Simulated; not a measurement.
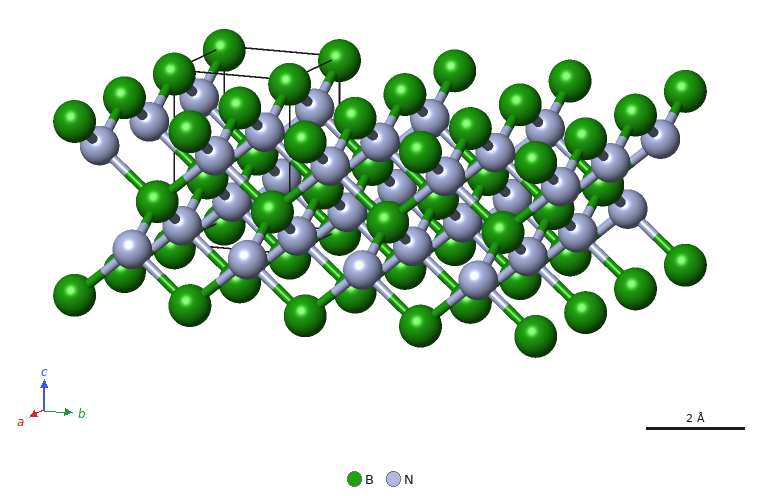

**Figure 1.** The input geometry (ball-and-stick view of the cell 2 times as large as that of the calculation, set on its symmetry axes, repeated 3 × 4 × 1, seen slightly off an axis). Near neighbours in the crystal (not all of them lie inside the picture): B has 4 N at 1.49 to 1.67 Å; N has 4 B at 1.49 to 1.67 Å.

**BN: single-point calculation**

System: BN (Imm2, 2 atoms in the cell).
Method: DFT PBEsol, scalar-relativistic, plane waves, PAW, PAW set soft_1, no spin polarisation.

The structure derives from a Materials Project entry. Figures and captions count atoms from 1; the log counts them from 0 in places.

**The program's output**
```
Warning: [file] the record states the generating functional pbe (its physics header spells it `PBE`), which answers neither for hamiltonian.xc's functional nor for the pbesol family's — results may be inconsistent (PPs are generated against a specific XC)
Warning: [file] the record states the generating functional pbe (its physics header spells it `PBE`), which answers neither for hamiltonian.xc's functional nor for the pbesol family's — results may be inconsistent (PPs are generated against a specific XC)
Engine: dft, aarch64-unknown-linux-gnu
Pseudopotentials: kind: paw
Pseudopotential: B, paw, valence charge 3, recommended cutoff 420 eV (normal), [file]
Pseudopotential: N, paw, valence charge 5, recommended cutoff 420 eV (normal), [file]
Functional definition: PBEsol
  exchange = pbesol_x
  correlation = pbesol_c
Crystal: 2 atoms, lattice volume = 12.009 Å³
Basis set: ecut = 520 eV, 331 PW (Γ), exchange–correlation on 40×40×40 points (8 copies of the dense FFT grid, shifted against one another)
Bands: 8, of which v1, the nominal top of the filled ones, is band 4 counted from 1 (3 counted from 0)
Symmetry: 4 space group operations
Space group: Imm2 (ITA 44), of the structure as read, at distance tolerance 2.3e-5 Å
k-points: 280 of 1728 (time reversal used)
Non-local potential: B, projectors of the file, l = 0: 2, l = 1: 2, l = 2: 1
Non-local potential: N, projectors of the file, l = 0: 2, l = 1: 2, l = 2: 1
PAW form: soft (Blöchl's): semilocal exchange-correlation on the pseudo side does not see the compensation charge
PAW frozen core: B, regenerated for the run's functional, and the local potential with it (the file was generated under x = pbe(κ = 0.804, μ = 0.2195149727645171), c = pbe(β = 0.06672455060314922))
PAW frozen core: N, regenerated for the run's functional, and the local potential with it (the file was generated under x = pbe(κ = 0.804, μ = 0.2195149727645171), c = pbe(β = 0.06672455060314922))
PAW one-centre angular grid: B, 110 points (default); XC on 64 Gauss nodes
PAW one-centre angular grid: N, 110 points (default); XC on 64 Gauss nodes
Initial density: superposition of atomic densities (chi_scale 0.1, normalization cell, long waves kept (reshape's long-wave potential 0.00 eV rms))
Initial wavefunctions: pseudopotential atomic-orbital guess
Functional: x = pbesol(κ = 0.804, μ = 0.12345679012345678), c = pbesol(β = 0.046)
SCF iter   1: F=—  HF=-534.219906 eV  |F-HF|=—  |Δ(HF+E_count)|=         —  Δρ=1.42e-1  dr2=1.96e0  ethr=3.10e-3  ⟨swp⟩=4.2  Hψ=14314  notcnv=0
preconditioner: auto → none  [insulator: Δε(μ)=4.207 eV  Ē_g=20.121 eV  σ=0.050 eV  W_gap=1.00  n_scr=0 (ndim 8)  ℏωp=30.3 eV  f_vac=0.000  D(μ)=0.00/eV (n_scr^D=0)  ε∞_Penn≈3.3]
SCF iter   2: F=—  HF=-533.621984 eV  |F-HF|=—  |Δ(HF+E_count)|=   5.98e-1  Δρ=6.36e-2  dr2=2.59e-1  ethr=3.10e-3  ⟨swp⟩=2.0  Hψ=6641  notcnv=0
SCF iter   3: F=—  HF=-533.563370 eV  |F-HF|=—  |Δ(HF+E_count)|=   5.86e-2  Δρ=2.26e-2  dr2=3.49e-2  ethr=3.10e-3  ⟨swp⟩=3.0  Hψ=4240  notcnv=0
SCF iter   4: F=—  HF=-533.557457 eV  |F-HF|=—  |Δ(HF+E_count)|=   5.91e-3  Δρ=2.63e-3  dr2=2.96e-4  ethr=4.36e-4  ⟨swp⟩=3.0  Hψ=4467  notcnv=0
SCF iter   5: F=—  HF=-533.557504 eV  |F-HF|=—  |Δ(HF+E_count)|=   4.72e-5  Δρ=2.32e-4  dr2=3.05e-6  ethr=3.71e-6  ⟨swp⟩=1.9  Hψ=2910  notcnv=0
SCF iter   6: F=—  HF=-533.557502 eV  |F-HF|=—  |Δ(HF+E_count)|=   1.66e-6  Δρ=1.95e-5  dr2=1.08e-8  ethr=1.25e-9  ⟨swp⟩=6.4  Hψ=14550  notcnv=0
SCF iter   7: F=-533.557502 eV  HF=-533.557502 eV  |F-HF|=1.33e-10  |Δ(HF+E_count)|=   2.89e-9  Δρ=3.23e-6  dr2=3.73e-10  ethr=1.35e-10  ⟨swp⟩=4.0  Hψ=10040  notcnv=0
SCF 1 converged in 7 iterations: F = -533.557502 eV  dr2 = 3.73e-10
  greatest PAW one-centre occupation: 0.787 electrons in one spin orbital (limit 2), on the N atom at site 1 (counted from 0), in its partial waves of l = 0
```

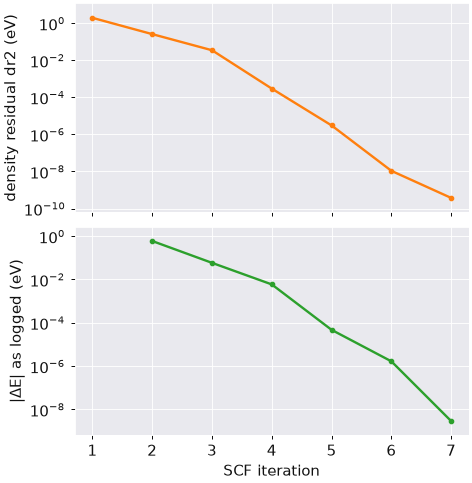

**Figure 2.** Convergence of the self-consistent field: density residual dr2 and size of the energy change against the SCF iteration. The residual falls at every step.

```
SCF converged after 7 iterations
Free energy (F): -533.557502 eV
Harris-Foulkes:  -533.557502 eV  (|F-HF|=1.33e-10)
Internal energy: -533.557502 eV  (E = F + TS)
E sigma→0 (E₀):  -533.557502 eV
Fermi energy:    13.369827 eV
--- Per-component energies (eV) ---
  E_band       = 24.202907
  E_kinetic    = 182.369189
  E_local      = -161.335070  (includes V_loc(G=0)·N_el)
  E_nonlocal   = 42.591126
  E_hartree    = 49.265963
  E_xc         = -92.223996
  E_vxc        = -114.462640  (∫ρ·V_xc dr)
  E_paw        = -198.777739  (= ΣΔE_a)
  E_vpaw       = -23.491451  (= ΣTr[D̂ρ^β])
  E_aug_tail   = -0.000027  (compensation charges beyond the density's cutoff)
  E_ewald      = -355.489758
  E_core_change = 0.042810  (= ΣΔE_core)
  E_smearing   = -0.000000  (= −TS)
  E_closure    = 0.000000  (closes the sum)
  Σ components = -533.557502   (vs F -533.557502, Δ=0.00e0)
--- Forces (eV/Å), atoms counted from 1 ---
  atom   1  B      3.43740679     0.00000000    -0.00000000
  atom   2  N     -3.43739523    -0.00000000     0.00000000
  max |Σ_I F_I| component: 1.16e-5 eV/Å
--- Stress (GPa, compression-positive) ---
       -4.275906       0.000000      -0.000000
        0.000000      -1.354590       2.682534
       -0.000000       2.682534      -1.354590
  P = ⅓ Tr σ = -2.3284 GPa (-23.284 kbar)
--- Band table (eV; the first three rows and the last of 280) ---
  k-point 0: bands = ["-9.2243", "9.2703", "11.0592", "11.9095", "18.8919", "19.1507", "20.9332", "21.0433"]
  k-point 1: bands = ["-9.0556", "9.1354", "10.3609", "11.4427", "18.8909", "19.7435", "21.3018", "21.3216"]
  k-point 2: bands = ["-8.5558", "8.2419", "8.7947", "10.9669", "19.0278", "20.4401", "21.9290", "22.4309"]
  k-point 279: bands = ["-3.4809", "2.9403", "4.3203", "4.5350", "19.4381", "23.0017", "24.9151", "27.0785"]
```

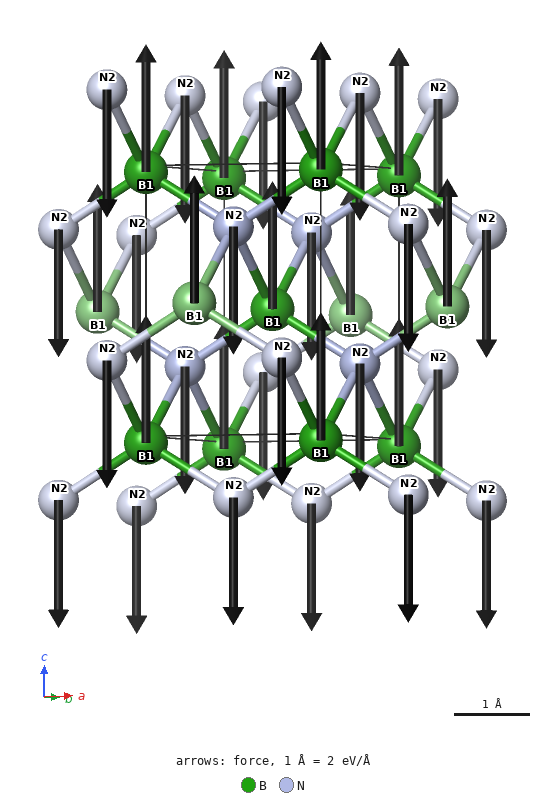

**Figure 3.** Forces on the atoms as black arrows (ball-and-stick view of the cell 2 times as large as that of the calculation, set on its symmetry axes, seen at an oblique angle; neighbours outside the cell are drawn fainter; atoms are numbered from 1 in the order of the input). The largest act on B1 (3.44 eV/Å); N2 (3.44 eV/Å). The geometry is not a stationary point of this energy.

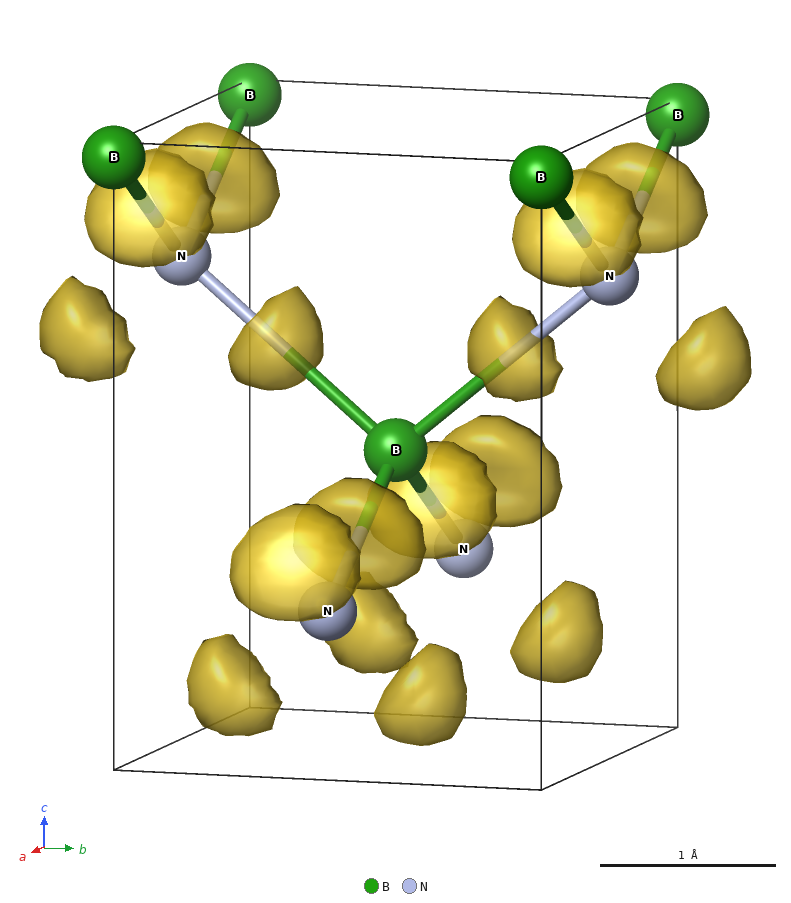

**Figure 4.** Isosurface of the electron localisation function at 0.85 (yellow), seen slightly off an axis. Only the valence region is drawn (cores and ρ < 0.01 e/Å³ removed). Sticks mark near contacts. The outline is the cell set on symmetry axes. Values along the shortest contacts: B–N (1.49 Å): the ELF peaks at about 0.95 between the atoms (a shared but strongly polarised pair). B–N (1.67 Å): the ELF peaks at about 0.90 between the atoms (a shared but strongly polarised pair). Core electrons are frozen (PAW), so the fields are smoothed inside the atomic spheres.

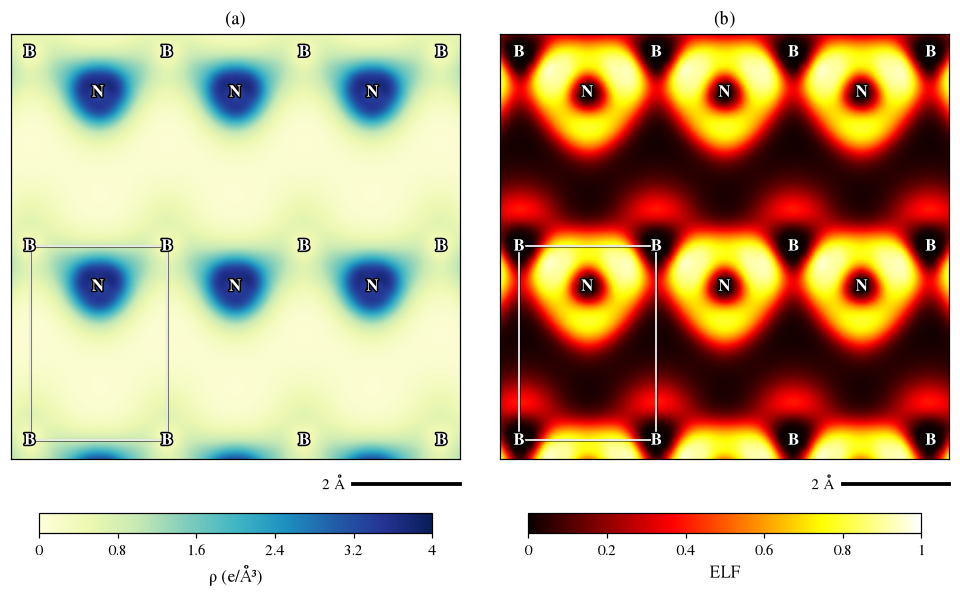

**Figure 5.** (a) valence charge density (pseudo); (b) ELF on the (010) plane of the conventional cell. B–N (1.49 Å): ρ at the midpoint is about 1.6 e/Å³; the ELF peaks at about 0.95 between the atoms (a polar covalent bond). Away from the nuclei the density in this plane falls to 0.09 e/Å³ at its lowest.

The run was set up as follows.

**The input**
```yaml
crystal:
  lattice:
    - [0.0, 1.8175640967, 1.8175640967]
    - [1.8175640967, 0.0, 1.8175640967]
    - [1.8175640967, 1.8175640967, 0.0]
  atoms:
    - { symbol: B, position: [0.0244091529, -0.0244091529, -0.0244091529] }
    - { symbol: "N", position: [0.7311620659, 0.7688379341, 0.7688379341] }
basis:
  ecutwfc: 520.0
kpoints:
  mp_grid: { grid: [12, 12, 12] }
hamiltonian:
  xc: pbesol
  pseudopotentials: { kind: paw, paw: { folder: soft_1 } }
scf:
  occupations: { method: gaussian, width: 0.05 }
output:
  forces: true
  stress: true
  eigenvalues: true
  write_density: true
  write_potential: true
  elf: true
  volumetric_format: npy
```

Launched with:
```bash
dft run input.yaml --threads 1 --pin off --max-ram 2048MiB --backend cpu --events-out ev --progress --plain --runs-dir out
```

**Key numbers**

| quantity | value |
| --- | --- |
| outcome | converged |
| space group (tolerance 0.01 Å) | Imm2 (44) |
| electrons treated | 8 |
| free energy | −533.5575 eV |
| Fermi energy | 13.370 eV |
| gap on the k-point mesh | 2.92 eV |
| pressure | −2.33 GPa |
| largest force (length of the vector) | 3.437 eV/Å |
| hardware | 1 thread of Arm Neoverse N1, 98 GiB of memory available, shared host |
| wall time | 10 s |
| peak memory | 0.32 GiB |

The program warns: the PAW datasets were made with another functional.
